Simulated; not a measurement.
# K3NiO2: a trial structure relaxed, part 2 of 4

Aim: relax K3NiO2 from this start, structure listed in a database for this formula (P4_2/mnm, No. 136), and see where it ends.

DFT PBE, scalar-relativistic, plane waves, PAW. The steps go on from the part before.

## Step 3: Coarse relaxation

The input, input.yaml:

```yaml
crystal:
  lattice:
    - [6.113448, 0.0, 0.0]
    - [0.0, 6.113448, 0.0]
    - [0.0, 0.0, 7.041111]
  atoms:
    - { symbol: K, position: [0.0, 0.5, 0.25] }
    - { symbol: K, position: [0.5, 0.0, 0.75] }
    - { symbol: K, position: [0.0, 0.5, 0.75] }
    - { symbol: K, position: [0.5, 0.0, 0.25] }
    - { symbol: K, position: [0.0, 0.0, 0.5] }
    - { symbol: K, position: [0.5, 0.5, 0.0] }
    - { symbol: Ni, position: [0.5, 0.5, 0.5], spin: 0.81 }
    - { symbol: Ni, position: [0.0, 0.0, 0.0], spin: 0.81 }
    - { symbol: O, position: [0.707637, 0.707637, 0.5], spin: 0.12 }
    - { symbol: O, position: [0.292363, 0.292363, 0.5], spin: 0.12 }
    - { symbol: O, position: [0.792363, 0.207637, 0.0], spin: 0.12 }
    - { symbol: O, position: [0.207637, 0.792363, 0.0], spin: 0.12 }
basis:
  ecutwfc: 420
kpoints:
  mp_grid: { grid: [4, 4, 4] }
hamiltonian:
  xc: pbe
scf:
  occupations: { method: gaussian, width: 0.1 }
  lower_state_search: "off"
output:
  forces: true
  stress: true
  eigenvalues: true
  populations: true
magnetization:
  spin_polarized: true
relax:
  adjacent_minimum: "off"
  f_tol: 0.04
  max_steps: 70
  cell: { stress_tol: 0.4 }
```

Command:

```bash
$ dft run input.yaml --threads 1 --pin off --max-ram 2560MiB --backend cpu --events-out ev --progress --plain --runs-dir out
```

The program printed:

```text
Warning: RAYON_NUM_THREADS=1 ignored (pool sized by the plan → 1); use --threads N
Engine: dft, aarch64-unknown-linux-gnu
Pseudopotentials: kind: paw
Pseudopotential: K, paw, valence charge 9, recommended cutoff 420 eV (normal), K.paw
Pseudopotential: Ni, paw, valence charge 18, recommended cutoff 420 eV (normal), Ni.paw
Pseudopotential: O, paw, valence charge 6, recommended cutoff 420 eV (normal), O.paw
Functional definition: PBE
  parameter kappa = 0.804
  parameter beta = 0.06672455060314922
  exchange = pbe_x(kappa = kappa, mu = beta*pi^2/3)
  correlation = pbe_c(beta = beta)
Crystal: 12 atoms, lattice volume = 263.156 Å³
Basis set: ecut = 420 eV, 5179 PW (Γ), exchange–correlation on 90×90×96 points (8 copies of the dense FFT grid, shifted against one another)
Bands: 71, of which v1, the nominal top of the filled ones, is band 57 counted from 1 (56 counted from 0)
Symmetry: 16 space group operations
Space group: P42/mnm (ITA 136), of the structure as read, at distance tolerance 6.4e-5 Å
Magnetic group: BNS 136.495 (UNI 1155), of the structure as read, at distance tolerance 6.4e-5 Å
k-points: 18 of 64
Non-local potential: K, projectors of the file, l = 0: 3, l = 1: 2, l = 2: 2
Non-local potential: Ni, projectors of the file, l = 0: 3, l = 1: 2, l = 2: 3, l = 3: 1
Non-local potential: O, projectors of the file, l = 0: 2, l = 1: 2, l = 2: 1
PAW form: soft (Blöchl's): semilocal exchange-correlation on the pseudo side does not see the compensation charge
PAW one-centre angular grid: K, 110 points (default); XC on 64 Gauss nodes
PAW one-centre angular grid: Ni, 590 points (default); XC on 64 Gauss nodes
PAW one-centre angular grid: O, 110 points (default); XC on 64 Gauss nodes
Initial density: superposition of atomic densities (chi_scale 0.1, normalization cell, long waves kept (reshape's long-wave potential 0.01 eV rms))
Starting moments: Σ|m| = 2.1 μB on 6 of 12 sites
Initial wavefunctions: pseudopotential atomic-orbital guess
Functional: x = pbe(κ = 0.804, μ = 0.2195149727645171), c = pbe(β = 0.06672455060314922)
SCF iter   1: F=—  HF=-23184.705357 eV  |F-HF|=—  |Δ(HF+E_count)|=         —  Δρ=8.07e-2 (↑5.66e-2 ↓8.07e-2)  dr2=4.30e1  dr2_m=5.63e-1  M=1.999 μB ∫|m|=2.144 μB  β_m=0.30  ethr=3.10e-3  ⟨swp⟩=8.1  Hψ=10567  notcnv=0
preconditioner: auto → Kerker (q_TF=auto, 2.373 Å⁻¹)  [metal: Δε(μ)=0.009 eV  Ē_g=12.241 eV  σ=0.100 eV  W_gap=0.05  n_scr=64 (ndim 8)  ℏωp=21.2 eV  f_vac=0.000  D(μ)=12.79/eV (n_scr^D=118)]
spin=Collinear: Kerker preconditioning applied to the charge; magnetization (m = ρ↑ − ρ↓) channel mixes plain (no charge-response kernel on spin).
SCF iter   2: F=—  HF=-23179.666004 eV  |F-HF|=—  |Δ(HF+E_count)|=    5.04e0  Δρ=4.98e-2 (↑2.86e-2 ↓4.98e-2)  dr2=1.01e1  dr2_m=4.55e-1  M=2.000 μB ∫|m|=2.337 μB  β_m=0.30  ethr=3.10e-3  ⟨swp⟩=3.0  Hψ=5639  notcnv=0  defer=263
SCF iter   3: F=—  HF=-23178.590523 eV  |F-HF|=—  |Δ(HF+E_count)|=    1.08e0  Δρ=1.99e-2 (↑1.78e-2 ↓1.99e-2)  dr2=2.61e0  dr2_m=9.07e-2  M=2.000 μB ∫|m|=2.263 μB  β_m=1.00  ethr=3.10e-3  ⟨swp⟩=3.0  Hψ=5353  notcnv=0  defer=240
SCF iter   4: F=—  HF=-23178.203785 eV  |F-HF|=—  |Δ(HF+E_count)|=   3.87e-1  Δρ=9.87e-3 (↑9.02e-3 ↓9.87e-3)  dr2=7.16e-1  dr2_m=2.82e-2  M=2.000 μB ∫|m|=2.343 μB  β_m=0.30  ethr=2.29e-3  ⟨swp⟩=2.0  Hψ=3376  notcnv=0  defer=242
SCF iter   5: F=—  HF=-23178.101674 eV  |F-HF|=—  |Δ(HF+E_count)|=   1.02e-1  Δρ=9.97e-3 (↑4.20e-3 ↓9.97e-3)  dr2=1.48e-1  dr2_m=5.27e-2  M=2.000 μB ∫|m|=2.359 μB  β_m=0.30  ethr=6.28e-4  ⟨swp⟩=2.8  Hψ=4395  notcnv=0  defer=242
SCF iter   6: F=—  HF=-23178.118505 eV  |F-HF|=—  |Δ(HF+E_count)|=   1.68e-2  Δρ=4.91e-3 (↑3.06e-3 ↓4.91e-3)  dr2=7.20e-2  dr2_m=1.36e-2  M=2.000 μB ∫|m|=2.360 μB  β_m=0.30  ethr=1.30e-4  ⟨swp⟩=1.1  Hψ=2956  notcnv=0  defer=240
SCF iter   7: F=—  HF=-23178.175391 eV  |F-HF|=—  |Δ(HF+E_count)|=   5.69e-2  Δρ=1.32e-2 (↑2.97e-3 ↓1.32e-2)  dr2=1.14e-1  dr2_m=7.63e-2  M=2.000 μB ∫|m|=2.355 μB  β_m=0.30  ethr=6.32e-5  ⟨swp⟩=2.0  Hψ=3336  notcnv=0  defer=240
SCF iter   8: F=—  HF=-23178.177082 eV  |F-HF|=—  |Δ(HF+E_count)|=   1.69e-3  Δρ=1.11e-2 (↑2.55e-3 ↓1.11e-2)  dr2=8.42e-2  dr2_m=5.13e-2  M=2.000 μB ∫|m|=2.359 μB  β_m=0.30  ethr=6.32e-5  ⟨swp⟩=1.2  Hψ=2331  notcnv=0  defer=240
Mixer restart at iter 8: flushing history
spin-set hold released at iteration 8 (site moments contracting): the magnetisation degrees of freedom join the quasi-Newton model from the next iteration; the mixer history was flushed
SCF iter   9: F=—  HF=-23178.169846 eV  |F-HF|=—  |Δ(HF+E_count)|=   7.24e-3  Δρ=6.13e-3 (↑1.59e-3 ↓6.13e-3)  dr2=2.97e-2  dr2_m=1.53e-2  M=2.000 μB ∫|m|=2.361 μB  β_m=0.48  ethr=6.32e-5  ⟨swp⟩=1.4  Hψ=2361  notcnv=0  defer=240
SCF iter  10: F=—  HF=-23178.170424 eV  |F-HF|=—  |Δ(HF+E_count)|=   5.78e-4  Δρ=1.14e-3 (↑1.14e-3 ↓9.41e-4)  dr2=8.58e-3  dr2_m=9.87e-5  M=2.000 μB ∫|m|=2.364 μB  β_m=0.47  ethr=2.61e-5  ⟨swp⟩=2.0  Hψ=3953  notcnv=0  defer=240
SCF iter  11: F=—  HF=-23178.170362 eV  |F-HF|=—  |Δ(HF+E_count)|=   6.17e-5  Δρ=9.68e-4 (↑3.95e-4 ↓9.68e-4)  dr2=3.76e-3  dr2_m=3.28e-4  M=2.000 μB ∫|m|=2.369 μB  β_m=0.53  ethr=7.53e-6  ⟨swp⟩=2.0  Hψ=3112  notcnv=0  defer=240
SCF iter  12: F=—  HF=-23178.170720 eV  |F-HF|=—  |Δ(HF+E_count)|=   3.58e-4  Δρ=3.72e-4 (↑2.36e-4 ↓3.72e-4)  dr2=1.23e-3  dr2_m=6.89e-5  M=2.000 μB ∫|m|=2.370 μB  β_m=0.61  ethr=3.30e-6  ⟨swp⟩=1.6  Hψ=2770  notcnv=0  defer=238
SCF iter  13: F=—  HF=-23178.170950 eV  |F-HF|=—  |Δ(HF+E_count)|=   2.30e-4  Δρ=2.49e-4 (↑1.03e-4 ↓2.49e-4)  dr2=2.54e-4  dr2_m=3.10e-5  M=2.000 μB ∫|m|=2.372 μB  β_m=0.71  ethr=1.08e-6  ⟨swp⟩=2.0  Hψ=3037  notcnv=0  defer=238
SCF iter  14: F=—  HF=-23178.171048 eV  |F-HF|=—  |Δ(HF+E_count)|=   9.74e-5  Δρ=2.40e-4 (↑3.73e-5 ↓2.40e-4)  dr2=5.94e-5  dr2_m=3.53e-5  M=2.000 μB ∫|m|=2.372 μB  β_m=0.85  ethr=2.22e-7  ⟨swp⟩=2.1  Hψ=3004  notcnv=0  defer=238
SCF iter  15: F=—  HF=-23178.171109 eV  |F-HF|=—  |Δ(HF+E_count)|=   6.11e-5  Δρ=1.61e-4 (↑1.40e-5 ↓1.61e-4)  dr2=1.69e-5  dr2_m=1.63e-5  M=2.000 μB ∫|m|=2.372 μB  β_m=0.93  ethr=5.21e-8  ⟨swp⟩=2.0  Hψ=3770  notcnv=0  defer=238
SCF iter  16: F=—  HF=-23178.171113 eV  |F-HF|=—  |Δ(HF+E_count)|=   4.78e-6  Δρ=7.55e-5 (↑1.17e-5 ↓7.55e-5)  dr2=4.30e-6  dr2_m=3.29e-6  M=2.000 μB ∫|m|=2.371 μB  β_m=0.96  ethr=1.49e-8  ⟨swp⟩=2.1  Hψ=4321  notcnv=0  defer=238
SCF iter  17: F=—  HF=-23178.171114 eV  |F-HF|=—  |Δ(HF+E_count)|=   1.70e-7  Δρ=9.41e-6 (↑4.94e-6 ↓9.41e-6)  dr2=5.78e-7  dr2_m=1.84e-8  M=2.000 μB ∫|m|=2.371 μB  β_m=0.98  ethr=3.78e-9  ⟨swp⟩=2.0  Hψ=4371  notcnv=0  defer=238
iter 18 did not close the SCF: its close was put off for a magnetic moment that had not settled (scf_convergence_deferred on its scf_iter line)
SCF iter  18: F=-23178.171114 eV  HF=-23178.171114 eV  |F-HF|=1.24e-8  |Δ(HF+E_count)|=   9.28e-8  Δρ=4.44e-6 (↑1.72e-6 ↓4.44e-6)  dr2=9.16e-8  dr2_m=9.71e-9  M=2.000 μB ∫|m|=2.371 μB  β_m=0.99  ethr=8.77e-11  ⟨swp⟩=11.4  Hψ=12309  notcnv=0
SCF iter  19: F=-23178.171114 eV  HF=-23178.171114 eV  |F-HF|=5.39e-8  |Δ(HF+E_count)|=   3.34e-8  Δρ=4.01e-6 (↑1.99e-6 ↓4.01e-6)  dr2=6.38e-8  dr2_m=4.12e-9  M=2.000 μB ∫|m|=2.371 μB  ethr=8.03e-11  ⟨swp⟩=2.0  Hψ=7140  notcnv=0
SCF 1 converged in 19 iterations: F = -23178.171114 eV  dr2 = 6.38e-8
relax step   1: F+E_penalty+E_count = -23178.17111371 eV  Δ(F+E_penalty+E_count) = +0.000e0 eV  max|allowed force component| = 4.433e-1 eV/Å  Δτ_max = 0.0000 Å  P = -0.532 GPa  Ω = 263.156 Å³  (19 SCF iters, dr2 threshold 1.00e-7 eV, accepted)
[... 19 lines left out ...]
relax step   2: F+E_penalty+E_count = -23178.19439166 eV  Δ(F+E_penalty+E_count) = -2.328e-2 eV  max|allowed force component| = 2.263e-1 eV/Å  Δτ_max = 0.0166 Å  P = -0.628 GPa  Ω = 266.718 Å³  energy of the carried Pulay correction = -4.304e-3 eV  (9 SCF iters, dr2 threshold 1.20e-6 eV, accepted)
[... 18 lines left out ...]
relax step   3: F+E_penalty+E_count = -23178.20962191 eV  Δ(F+E_penalty+E_count) = -1.523e-2 eV  max|allowed force component| = 2.547e-2 eV/Å  Δτ_max = 0.0101 Å  P = +0.050 GPa  Ω = 264.432 Å³  energy of the carried Pulay correction = -1.548e-3 eV  (10 SCF iters, dr2 threshold 1.20e-6 eV, accepted)
[... 13 lines left out ...]
relax step   4: F+E_penalty+E_count = -23178.21136593 eV  Δ(F+E_penalty+E_count) = -1.744e-3 eV  max|allowed force component| = 2.533e-2 eV/Å  Δτ_max = 0.0000 Å  P = +0.060 GPa  Ω = 264.432 Å³  stress off target by 6.47e-2 GPa  SCF on the basis re-selected at this cell (its energy is not comparable with the rows above)  (7 SCF iters)
basis re-selected at this cell: Δ(F+E_penalty+E_count) = -1.744e-3 eV, ΔP = +0.010 GPa vs the last step (what re-selecting the basis moved, of the pressure what is left beyond the Pulay correction that the steps carried, after the strain that the cell walked since its last selection, with what the two solves' SCF thresholds leave and, on support functions, any second-order correction that the steps lacked; it is no measure of the basis error at this ecutwfc). This SCF's stress stands 6.47e-2 GPa from its target on what of the cell is left free (relax.cell.stress_tol is 4.00e-1 GPa) and its largest allowed force component is 2.53e-2 eV/Å (relax.f_tol is 4.00e-2 eV/Å): within both
SCF converged after 7 iterations
Magnetization: 2.0000 μB (58.0000 up, 56.0000 down)
Absolute magnetization: 2.3732 μB (∫|ρ↑−ρ↓|, with the PAW one-centre terms)
Spin contamination: 0.0162 ħ² per cell (⟨S²⟩ above its minimum at these occupations)
Per-site moments (μB) at R_I (Å): [(-0.0008188536027147498, 1.1640098935169545), (-0.0008188536027149655, 1.1640098935169538), (-0.0008188536027147963, 1.1640098935169538), (-0.0008188536027149106, 1.1640098935169545), (-0.0020781216701267593, 1.050857990737217), (-0.0020781216701267944, 1.050857990737218), (0.7292230919922411, 0.7275499552753055), (0.7292230919922409, 0.727549955275305), (0.11429408134455951, 0.7275499552753057), (0.11429408134455955, 0.7275499552753055), (0.11429408134455939, 0.727549955275305), (0.11429408134455944, 0.727549955275305)]
Free energy (F): -23178.211366 eV
Harris-Foulkes:  -23178.211366 eV  (|F-HF|=2.04e-10)
Internal energy: -23178.117673 eV  (E = F + TS)
E sigma→0 (E₀):  -23178.164520 eV
Entropy (-TS):   -0.093693 eV (-7.808 meV/atom)
Fermi energy:    6.446232 eV
--- Per-component energies (eV) ---
  E_band       = -1601.141224
  E_kinetic    = 2783.302032
  E_local      = -16218.302700  (includes V_loc(G=0)·N_el)
  E_nonlocal   = 1540.845805
  E_hartree    = 6619.188389
  E_xc         = -1275.513387
  E_vxc        = -1583.928291  (∫ρ·V_xc dr)
  E_paw        = -8579.596554  (= ΣΔE_a)
  E_vpaw       = -1361.449614  (= ΣTr[D̂ρ^β])
  E_aug_tail   = 0.010560  (compensation charges beyond the density's cutoff)
  E_ewald      = -8048.051819
  E_smearing   = -0.093693  (= −TS)
  E_closure    = 0.000000  (closes the sum)
  Σ components = -23178.211366   (vs F -23178.211366, Δ=0.00e0)
--- Forces (eV/Å), atoms counted from 1 ---
  atom   1  K     -0.00000000     0.00000000     0.00000000
  atom   2  K     -0.00000000     0.00000000     0.00000000
  atom   3  K      0.00000000     0.00000000    -0.00000000
  atom   4  K      0.00000000     0.00000000    -0.00000000
  atom   5  K     -0.00000000    -0.00000000     0.00000000
  atom   6  K     -0.00000000     0.00000000     0.00000000
  atom   7  Ni    -0.00000000    -0.00000000     0.00000000
  atom   8  Ni    -0.00000000    -0.00000000    -0.00000000
  atom   9  O      0.02533157     0.02533157     0.00000000
  atom  10  O     -0.02533157    -0.02533157     0.00000000
  atom  11  O     -0.02533157     0.02533157    -0.00000000
  atom  12  O      0.02533157    -0.02533157     0.00000000
  max |Σ_I F_I| component: 3.47e-18 eV/Å
--- Stress (GPa, compression-positive) ---
        0.064750       0.000000       0.000000
        0.000000       0.064750       0.000000
        0.000000       0.000000       0.051797
  P = ⅓ Tr σ = 0.0604 GPa (0.604 kbar)
--- Band table (eV; the first three rows and the last of 36) ---
  k-point 0 ↑: bands = ["-97.2781", "-97.2781", "-58.4611", "-58.4611", "-57.4715", "-57.4715", "-57.0442", "-57.0442", "-25.1504", "-25.1422", "-24.5865", "-24.5832", "-24.5494", "-24.5399", "-11.5851", "-11.4840", "-11.3543", "-11.3543", "-8.8864", "-8.8864", "-8.7167", "-8.7108", "-8.4411", "-8.4411", "-8.3509", "-8.1792", "-8.1263", "-8.1263", "-8.0314", "-8.0314", "-8.0171", "-8.0171", "-7.9544", "-7.9544", "-7.8792", "-7.8725", "1.0370", "1.0979", "2.1248", "2.1854", "2.1854", "2.4297", "2.8339", "3.2438", "3.2438", "3.2600", "3.3425", "3.3425", "4.1126", "4.3670", "4.8447", "4.8698", "4.8945", "4.8945", "5.3858", "5.3858", "5.5107", "5.6930", "7.2946", "8.5808", "8.6502", "8.6502", "9.1325", "9.2553", "9.9425", "9.9441", "10.5645", "10.9501", "10.9501", "11.2240", "11.8877"]
[... 3 lines left out ...]
--- Relaxed structure (3 steps of the walk, 3 accepted, 1 SCFs on fresh bases) ---
  F+E_penalty+E_count = -23178.21136593 eV   max|allowed force component| = 2.533e-2 eV/Å   (the final SCF, on the basis selected at the relaxed cell)
  cell:  # Å, volume = 264.4318 Å³
    - [6.097087604079973, 0.0, 0.0]
    - [0.0, 6.097087604079973, 0.0]
    - [0.0, 0.0, 7.113263032577444]
  atoms:
    - { symbol: K, position: [-7.093883337098883e-20, 0.5, 0.25000000000000006] }
    - { symbol: K, position: [0.5, -4.7292555580658593e-20, 0.7500000000000001] }
    - { symbol: K, position: [-7.093883337098877e-20, 0.5, 0.7500000000000001] }
    - { symbol: K, position: [0.5, -4.7292555580658593e-20, 0.25000000000000006] }
    - { symbol: K, position: [-7.093883337098756e-20, -4.7292555580659195e-20, 0.5000000000000001] }
    - { symbol: K, position: [0.5, 0.5, 9.687394342130753e-36] }
    - { symbol: Ni, position: [0.5, 0.5, 0.5000000000000001] }
    - { symbol: Ni, position: [-7.093883337098861e-20, -4.7292555580658756e-20, 9.687394342130753e-36] }
    - { symbol: O, position: [0.7045509178326013, 0.7045509178326013, 0.5000000000000001] }
    - { symbol: O, position: [0.29544908216739874, 0.29544908216739874, 0.5000000000000001] }
    - { symbol: O, position: [0.795449082167399, 0.20455091783260126, 9.687394342130753e-36] }
    - { symbol: O, position: [0.20455091783260126, 0.795449082167399, 9.687394342130753e-36] }
--- Löwdin populations: 12 sites ---
  site symbol       q [e]    m [muB]
     0      K      8.2747    -0.0109
     1      K      8.2747    -0.0109
     2      K      8.2747    -0.0109
     3      K      8.2747    -0.0109
     4      K      8.2282    -0.0132
     5      K      8.2282    -0.0132
     6     Ni     17.5837     0.7329
     7     Ni     17.5837     0.7329
     8      O      7.0908     0.1620
     9      O      7.0908     0.1620
    10      O      7.0908     0.1620
    11      O      7.0908     0.1620
  spilling = 0.008019 (of n_electrons = 114.000000)
```

Run time: 4.4 min. Hardware: 1 thread of Arm Neoverse V1, shared host; peak memory 0.86 GiB.

Relaxation path:

| step | energy from step 1 (eV/cell) | largest force component (eV/Å) | pressure (GPa) | volume (Å³) |
| --- | --- | --- | --- | --- |
| 1 | 0.0000 | 0.4433 | -0.53 | 263.16 |
| 2 | -0.0233 | 0.2263 | -0.63 | 266.72 |
| 3 | -0.0385 | 0.0255 | 0.05 | 264.43 |
| 4 | -0.0403 | 0.0253 | 0.06 | 264.43 |

Step 1 is the start. Step 4 repeats the geometry before it on a plane-wave basis chosen anew for that cell, so its energy need not be comparable with the rows above.

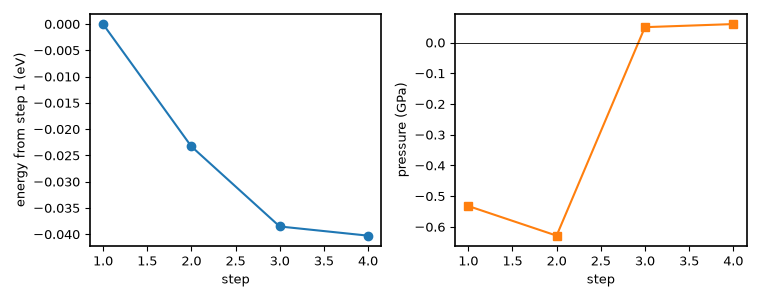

Energy and pressure along the relaxation.

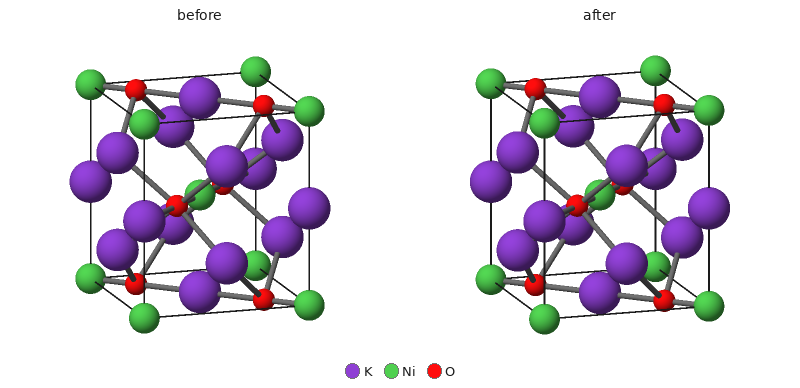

Before and after, at one scale. The change is too small to see at this scale.

|  | before | after | change |
| --- | --- | --- | --- |
| a (Å) | 6.113 | 6.097 | -0.3 % |
| b (Å) | 6.113 | 6.097 | -0.3 % |
| c (Å) | 7.041 | 7.113 | +1.0 % |
| volume (Å³/atom) | 21.93 | 22.04 | +0.5 % |
| shortest distance (Å) | 1.795 | 1.764 | -1.7 % |
| space group (0.01 Å) | P4_2/mnm | P4_2/mnm | same |

The run keeps the 16 symmetry operations of the start, so it could not have lowered the symmetry.

By site:

| atom | moment in the atom's sphere (μB) | Löwdin electrons |
| --- | --- | --- |
| K1 | 0.00 | 8.27 |
| K2 | 0.00 | 8.27 |
| K3 | 0.00 | 8.27 |
| K4 | 0.00 | 8.27 |
| K5 | 0.00 | 8.23 |
| K6 | 0.00 | 8.23 |
| Ni7 | 0.73 | 17.58 |
| Ni8 | 0.73 | 17.58 |
| O9 | 0.11 | 7.09 |
| O10 | 0.11 | 7.09 |
| O11 | 0.11 | 7.09 |
| O12 | 0.11 | 7.09 |

The Löwdin counts miss 0.91 of the 114 electrons, which the atomic orbitals do not span, so they are no charges.

[end of part 2 of 4]
